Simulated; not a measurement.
**AlH4O+: one structure at several levels**

How do the functionals fare away from a minimum? The structure is a structure displaced at random from a GFN2-xTB minimum.

Computed with an electronic-structure code, Gaussian basis. Level: single points in def2-TZVPP.

Cores are frozen in the correlated methods.

### 1 The system as given

6 atoms, charge 1, spin multiplicity 1.

Atoms are counted from 1 here; the program's logs count them from 0.

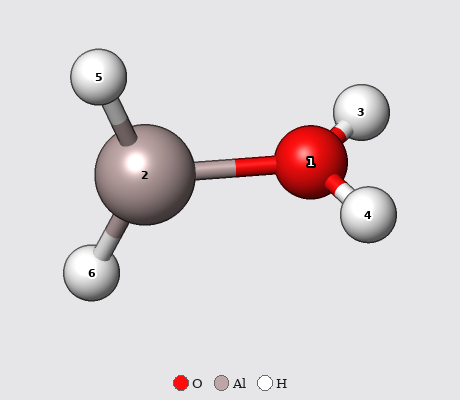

Start geometry, drawn with oxygen red, aluminium light grey, hydrogen white; atoms are numbered from 1 in the order of the file.

As a file:

```tsv
atom	x (Å)	y (Å)	z (Å)
O1	0.00300	-0.89000	0.06970
Al2	0.06010	0.87060	-0.04470
H3	-0.66920	-1.50690	0.05450
H4	0.88060	-1.39740	0.08700
H5	-0.00770	1.31410	-1.44550
H6	0.00630	1.47180	1.32950
```

### 2 CCSD(T)/def2-TZVPP

Input file run/in.yaml:

```yaml
crystal:
  periodic: [false, false, false]
  atoms:
    - {symbol: O, position_ang: [0.003000, -0.890000, 0.069700]}
    - {symbol: Al, position_ang: [0.060100, 0.870600, -0.044700]}
    - {symbol: H, position_ang: [-0.669200, -1.506900, 0.054500]}
    - {symbol: H, position_ang: [0.880600, -1.397400, 0.087000]}
    - {symbol: H, position_ang: [-0.007700, 1.314100, -1.445500]}
    - {symbol: H, position_ang: [0.006300, 1.471800, 1.329500]}
basis:
  gaussian: {orbitals: def2-TZVPP}
total_charge: 1
correlation: {method: ccsd_t}
output: {forces: true}
```

No record of the launch command was kept for these runs.

Log:

```text
Functional definition: HF
  name "HF"
  cite "Fock, Z. Phys. 61, 126 (1930) doi:10.1007/BF01340294"
  parent pbe
  exchange = exact_x
  correlation = 0
757 factors; integrals over basis functions are off by at most 1.4e-3 eV
mean field evaluation 1: about -8672.6709 eV, gradient 5.8e1 eV
mean field evaluation 2: about -8672.6733 eV, gradient 5.8e1 eV
mean field evaluation 4: about -8677.9332 eV, gradient 2.2e0 eV
mean field evaluation 8: about -8677.9545 eV, gradient 8.0e-2 eV
mean field evaluation 16: about -8677.9514 eV, gradient 3.3e-1 eV
mean field -8677.95449931 eV, -318.9089457210 hartree, gradient 2.9e-6 eV, S^2 0.000000; 0 other end points of the search recorded, 0 dependent functions left out
6 core orbitals not correlated: weight in the atoms' cores, before any rotation towards them, 1.000 or more for the frozen orbitals, at most 0.000 for the correlated occupied ones
reference -8677.95449931 eV, -318.9089457210 hartree; 6, 6 occupied and 117, 117 virtual orbitals, 757 factors
second order -8.73791968 eV of doubles, -0.00000000 eV of singles
cycle   1  -9.07318212 eV  change   -3.4e-1 eV  update   5.5e-2
cycle   2  -9.31473951 eV  change   -2.4e-1 eV  update   1.7e-2
cycle   3  -9.33806398 eV  change   -2.3e-2 eV  update   5.8e-3
cycle   4  -9.33493190 eV  change    3.1e-3 eV  update   1.6e-3
cycle   5  -9.33566023 eV  change   -7.3e-4 eV  update   5.6e-4
cycle   6  -9.33560716 eV  change    5.3e-5 eV  update   1.6e-4
cycle   7  -9.33555931 eV  change    4.8e-5 eV  update   4.3e-5
cycle   8  -9.33555929 eV  change    2.5e-8 eV  update   1.5e-5
cycle   9  -9.33555911 eV  change    1.8e-7 eV  update   3.8e-6
perturbative correction -0.22935598 eV, -0.0084286769 hartree
the calculation of the forces begins
Total energy: -8687.51941441 eV, -319.2604498672 hartree
Atom 0 at     0.003000    -0.890000     0.069700 Å, force     4.468330    -0.800745     0.187433 eV/Å
Atom 1 at     0.060100     0.870600    -0.044700 Å, force    -0.376014     1.605378     0.485015 eV/Å
Atom 2 at    -0.669200    -1.506900     0.054500 Å, force    -2.570182    -2.203917    -0.070910 eV/Å
Atom 3 at     0.880600    -1.397400     0.087000 Å, force    -1.694870     0.697000     0.007029 eV/Å
Atom 4 at    -0.007700     1.314100    -1.445500 Å, force     0.061636     0.384366    -1.415615 eV/Å
Atom 5 at     0.006300     1.471800     1.329500 Å, force     0.111101     0.317918     0.807048 eV/Å
Dipole moment:     0.111701    -0.692432     0.007714 e Å
```

It took 13 s on 4 threads, shared host; peak memory 1.1 GiB.

### 3 PBE0-D4/def2-TZVPP

Edit run/in.yaml of step 2 so:

```diff
@@ -12,3 +12,3 @@
 total_charge: 1
-correlation: {method: ccsd_t}
-output: {forces: true}
+hamiltonian: {xc: pbe0, dispersion: d4}
+output: {forces: true, orbitals: {seedname: orbitals}}
```

The log in run was not kept; the run's report gives a total energy of -8697.446512 eV.

It took 0.76 s on 4 threads, shared host; peak memory 0.18 GiB.

### 4 wB97M-V/def2-TZVPP

Edit run/in.yaml of step 3 so:

```diff
@@ -12,3 +12,3 @@
 total_charge: 1
-hamiltonian: {xc: pbe0, dispersion: d4}
-output: {forces: true, orbitals: {seedname: orbitals}}
+hamiltonian: {xc: {name: wB97M-V}}
+output: {forces: true}
```

The log in run was not kept; the run's report gives a total energy of -8701.506329 eV.

Run time: 2.2 s. Hardware: 4 threads, shared host; peak memory 0.24 GiB.

### 5 r2SCAN-D4/def2-TZVPP

Edit run/in.yaml of step 4 so:

```diff
@@ -12,3 +12,3 @@
 total_charge: 1
-hamiltonian: {xc: {name: wB97M-V}}
+hamiltonian: {xc: r2scan, dispersion: d4}
 output: {forces: true}
```

Log:

```text
Functional definition: r2SCAN
  name "r2SCAN"
  cite "Furness, Kaplan, Ning, Perdew & Sun, J. Phys. Chem. Lett. 11, 8208 (2020) doi:10.1021/acs.jpclett.0c02405"
  cite "Furness, Kaplan, Ning, Perdew & Sun, J. Phys. Chem. Lett. 11, 9248 (2020) doi:10.1021/acs.jpclett.0c03077"
  parent r2scan
  parameter k0 = 0.174
  parameter k1 = 0.065
  parameter a1 = 4.9479
  exchange = r2scan_x(k0 = k0, k1 = k1, a1 = a1)
  correlation = r2scan_c
656 factors; their error is unknown
mean field evaluation 1: about -8687.7131 eV, gradient 9.5e1 eV
mean field evaluation 2: about -8666.6987 eV, gradient 1.4e2 eV
mean field evaluation 4: about -8700.9794 eV, gradient 1.6e0 eV
mean field evaluation 8: about -8700.9881 eV, gradient 1.5e-2 eV
mean field evaluation 16: about -8700.9820 eV, gradient 4.8e-5 eV
mean field -8700.98196111 eV, -319.7551893334 hartree, gradient 4.8e-5 eV, S^2 0.000000; 0 other end points of the search recorded, 0 dependent functions left out
the calculation of the forces begins
reference -8700.98197312 eV, -319.7551897748 hartree; 12, 12 occupied and 117, 117 virtual orbitals, 656 factors
Total energy: -8700.99152997 eV, -319.7555409823 hartree
Atom 0 at     0.003000    -0.890000     0.069700 Å, force     4.420091    -0.596145     0.172275 eV/Å
Atom 1 at     0.060100     0.870600    -0.044700 Å, force    -0.360891     1.435275     0.494193 eV/Å
Atom 2 at    -0.669200    -1.506900     0.054500 Å, force    -2.628557    -2.227927    -0.070011 eV/Å
Atom 3 at     0.880600    -1.397400     0.087000 Å, force    -1.592239     0.672760     0.009557 eV/Å
Atom 4 at    -0.007700     1.314100    -1.445500 Å, force     0.055950     0.388134    -1.453191 eV/Å
Atom 5 at     0.006300     1.471800     1.329500 Å, force     0.105646     0.327904     0.847177 eV/Å
Dipole moment:     0.109043    -0.692658     0.008133 e Å
```

Run time: 1.3 s. Hardware: 4 threads, shared host; peak memory 0.14 GiB.

### 6 PBE-D4/def2-TZVPP

Edit run/in.yaml of step 5 so:

```diff
@@ -12,3 +12,3 @@
 total_charge: 1
-hamiltonian: {xc: r2scan, dispersion: d4}
+hamiltonian: {xc: pbe, dispersion: d4}
 output: {forces: true}
```

Log:

```text
Functional definition: PBE
  name "PBE"
  cite "Perdew, Burke & Ernzerhof, Phys. Rev. Lett. 77, 3865 (1996) doi:10.1103/PhysRevLett.77.3865"
[... 1 set-up line as earlier in the session ...]
  parameter kappa = 0.804
  parameter beta = 0.06672455060314922
  exchange = pbe_x(kappa = kappa, mu = beta*pi^2/3)
  correlation = pbe_c(beta = beta)
656 factors; their error is unknown
mean field evaluation 1: about -8680.8274 eV, gradient 1.0e2 eV
mean field evaluation 2: about -8601.3046 eV, gradient 1.8e2 eV
mean field evaluation 4: about -8696.4317 eV, gradient 7.7e0 eV
mean field evaluation 8: about -8696.5873 eV, gradient 2.0e-1 eV
mean field -8696.58730874 eV, -319.5936888374 hartree, gradient 5.5e-5 eV, S^2 0.000000; 0 other end points of the search recorded, 0 dependent functions left out
the calculation of the forces begins
reference -8696.58734747 eV, -319.5936902607 hartree; 12, 12 occupied and 117, 117 virtual orbitals, 656 factors
Total energy: -8696.63034828 eV, -319.5952705117 hartree
Atom 0 at     0.003000    -0.890000     0.069700 Å, force     4.386151    -0.424585     0.194823 eV/Å
Atom 1 at     0.060100     0.870600    -0.044700 Å, force    -0.319028     1.628507     0.471699 eV/Å
Atom 2 at    -0.669200    -1.506900     0.054500 Å, force    -2.947082    -2.511505    -0.077302 eV/Å
Atom 3 at     0.880600    -1.397400     0.087000 Å, force    -1.255961     0.490073     0.015616 eV/Å
Atom 4 at    -0.007700     1.314100    -1.445500 Å, force     0.042403     0.430563    -1.608772 eV/Å
Atom 5 at     0.006300     1.471800     1.329500 Å, force     0.093517     0.386947     1.003936 eV/Å
Dipole moment:     0.103802    -0.669303     0.008141 e Å
```

Run time: 0.66 s. Hardware: 4 threads, shared host; peak memory 0.12 GiB.

### 7 wB97X-V/def2-TZVPP

Edit run/in.yaml of step 6 so:

```diff
@@ -12,3 +12,3 @@
 total_charge: 1
-hamiltonian: {xc: pbe, dispersion: d4}
+hamiltonian: {xc: {name: wB97X-V}}
 output: {forces: true}
```

The log in run was not kept; the run's report gives a total energy of -8701.037352 eV.

Run time: 2.1 s. Hardware: 4 threads, shared host; peak memory 0.23 GiB.

### 8 CAM-B3LYP-D4/def2-TZVPP

Edit run/in.yaml of step 7 so:

```diff
@@ -12,3 +12,3 @@
 total_charge: 1
-hamiltonian: {xc: {name: wB97X-V}}
+hamiltonian: {xc: {name: CAM-B3LYP}, dispersion: d4}
 output: {forces: true}
```

The log in run was not kept; the run's report gives a total energy of -8702.380212 eV.

Run time: 0.91 s. Hardware: 4 threads, shared host; peak memory 0.19 GiB.

### 9 The levels compared

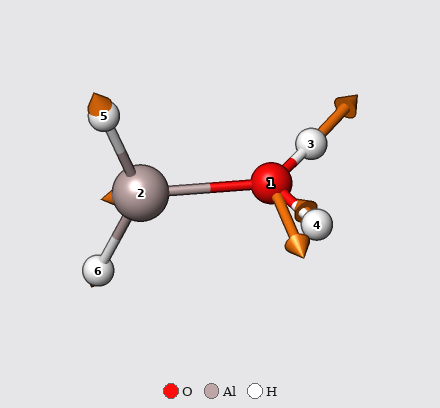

Forces at CCSD(T); the longest arrow is 4.54 eV/Å.

```tsv
method	RMS force component (eV/Å)	RMS error against CCSD(T) (eV/Å)	angle to CCSD(T) forces (°)
CCSD(T)	1.516	reference	reference
PBE0-D4	1.517	0.047	1.8
wB97M-V	1.510	0.055	2.1
r2SCAN-D4	1.497	0.071	2.6
PBE-D4	1.549	0.198	7.3
wB97X-V	1.532	0.038	1.3
CAM-B3LYP-D4	1.508	0.076	2.9
```

Energy less the free neutral atoms in their ground states at the same level (atoms from separate runs):

Differences are taken before rounding.

```tsv
method	rung	energy less atoms (eV)	from CCSD(T) (eV)
PBE-D4	GGA	-9.783	-0.036
r2SCAN-D4	meta-GGA	-9.976	-0.230
PBE0-D4	hybrid	-9.620	+0.126
CAM-B3LYP-D4	range-separated hybrid	-10.070	-0.324
wB97X-V	range-separated hybrid	-10.063	-0.317
wB97M-V	range-separated hybrid	-10.162	-0.415
Hartree-Fock	wavefunction	-5.978	+3.768
MP2	wavefunction	-9.892	-0.146
CCSD	wavefunction	-9.625	+0.121
CCSD(T)	wavefunction	-9.746	0
```

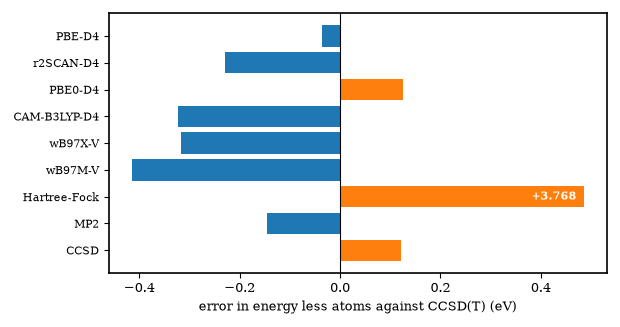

Error of each method against CCSD(T). Bars with a number in them are cut short.

Cost and force error (times from a shared host):

```tsv
method	time	RMS force error (eV/Å)
CCSD(T)	13 s	0
PBE0-D4	0.76 s	0.047
wB97M-V	2.2 s	0.055
r2SCAN-D4	1.3 s	0.071
PBE-D4	0.66 s	0.198
wB97X-V	2.1 s	0.038
CAM-B3LYP-D4	0.91 s	0.076
```

### 10 Results

```
                                  quantity                                                                                                value
energy less free atoms, CCSD(T)/def2-TZVPP                                                                                            -9.746 eV
                       RMS force component                                                                 1.497 to 1.549 eV/Å over the methods
                           RMS force error  PBE0-D4 0.047, wB97M-V 0.055, r2SCAN-D4 0.071, PBE-D4 0.198, wB97X-V 0.038, CAM-B3LYP-D4 0.076 eV/Å
                    HOMO and LUMO, PBE0-D4                                                                                  -14.20 and -6.88 eV
                             T1 diagnostic                                                                                                0.008
```

**Reading.** Against CCSD(T) the functionals' energies less atoms differ by -0.415 to +0.126 eV, PBE-D4 by -0.036 eV. A larger basis would deepen the CCSD(T) value, while the functionals are nearly converged already, so the order here is not reliable. The forces of wB97X-V come nearest to CCSD(T), those of PBE-D4 are farthest. Frozen-core CCSD(T) forces in triple zeta carry basis errors of their own, and this is one geometry, so small gaps rank nothing.
